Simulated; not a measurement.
# Bi: crystal structure

Bi, orthorhombic, space group Cmmm (No. 65); a = 4.492 Å, b = 4.502 Å and c = 3.163 Å. The picture shows the structure after relaxing cell and atoms with PBEsol with D3(BJ) dispersion.

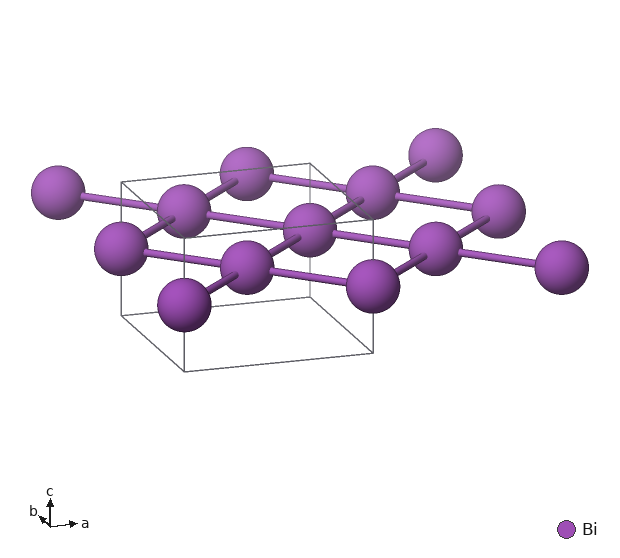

Thin lines mark the conventional cell.

Each Bi has six Bi neighbours, 3.16–3.18 Å away, at the corners of an octahedron.

With 2 formula units in a cell of 64.0 Å³ the density is 10.85 g/cm³. Bi normally takes another structure (R3̄m).

The underlying crystal structure is not the ambient form of Bi, or its cell was measured under non-ambient conditions.

Cost of the run (cell relaxation, PBEsol+D3(BJ), Bi, 4 atoms, k-mesh 8×8×6, cutoff 420 eV): 2.8 min of wall time on 4 threads of Arm Neoverse N1, shared host.
